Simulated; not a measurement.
**The first electron to leave Am¹¹⁺**

Am¹¹⁺ stands in [Hg] 6p4. From which sub-shell is an electron easiest to take? Each removal is a run of its own. The parent's configuration is the lowest that an earlier search found at this level.

Program: a radial shooting solver on a logarithmic mesh, Libxc functionals. Level of theory: scalar-relativistic Kohn-Sham, PBE, spin-polarised, spherical densities, finite nucleus; open shells are filled with parallel spins first. These are calculated values, not measurements, unless marked.

5 further runs of the same task are left out: 1 that didn't finish, 4 set aside as unsound or not needed.

**1. The atom as given**

```
element            : americium (Z = 95)
charge             : +11
electrons          : 84
configuration      : [Hg] 6p4
nuclear rms radius : 5.9048 fm
```

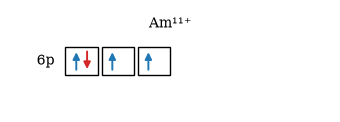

Outer shells as boxes.

**2. The parent, Am¹¹⁺**

The parent was computed earlier with the same settings: E = -30335.503631 hartree. Its outer levels (eV):

```csv
level,occupation,energy (eV)
5p up,3,-418.24
5p down,3,-417.87
5d up,5,-292.94
5d down,5,-292.41
6s up,1,-211.56
6s down,1,-209.36
6p up,3,-172.88
6p down,1,-170.41
```

**3. Remove 6p: [Hg] 6p3**

Settings of this run:

```text
Z 95
configuration [Hg] 6p3
relativity scalar-relativistic
functional pbe,pbe
spin polarised
nucleus finite rms 5.9048 fm
c 137.035999084
```

**4. Remove 6s: [Xe] 4f14 5d10 6s1 6p4**

Input: that of step 3 with these lines changed.

```diff
@@ -1,3 +1,3 @@
 Z 95
-configuration [Hg] 6p3
+configuration [Xe] 4f14 5d10 6s1 6p4
 relativity scalar-relativistic
```

**5. Remove 5d: [Xe] 4f14 5d9 6s2 6p4**

Settings of this run:

```text
Z 95
configuration [Xe] 4f14 5d9 6s2 6p4
relativity scalar-relativistic
functional pbe,pbe
spin polarised
nucleus finite rms 5.9048 fm
c 137.035999084
```

**6. Remove 5p: [Kr] 4d10 4f14 5s2 5p5 5d10 6s2 6p4**

Settings of this run:

```text
Z 95
configuration [Kr] 4d10 4f14 5s2 5p5 5d10 6s2 6p4
relativity scalar-relativistic
functional pbe,pbe
spin polarised
nucleus finite rms 5.9048 fm
c 137.035999084
```

What does the calculation give? Wanted: for each run, case; final configuration; Δ-SCF; −ε of the level emptied.

As calculated:

```csv
case,final configuration,Δ-SCF (eV),−ε of the level emptied (eV)
remove 6p,[Hg] 6p3,177.87,170.41
remove 6s,[Xe] 4f14 5d10 6s1 6p4,217.86,209.36
remove 5d,[Xe] 4f14 5d9 6s2 6p4,304.86,292.41
remove 5p,[Kr] 4d10 4f14 5s2 5p5 5d10 6s2 6p4,431.37,417.87
```

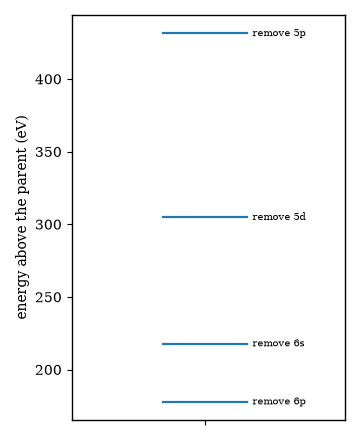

Cost of each removal (blue) and rearrangement (red).

Removal from 6p costs least (177.87 eV), ahead of 6s (217.86 eV). 6p is also the highest occupied level of the parent. NIST lists 184 eV (theoretical); its ground configuration differs from the one found lowest here for the parent and the ion. Open shells are spherical and high-spin; term and fine-structure splittings are not resolved. Spin-orbit splitting is averaged out at the scalar-relativistic level.

Cost: 5 timed runs behind this took 0.38 s of wall time each, on one thread (processor not recorded).
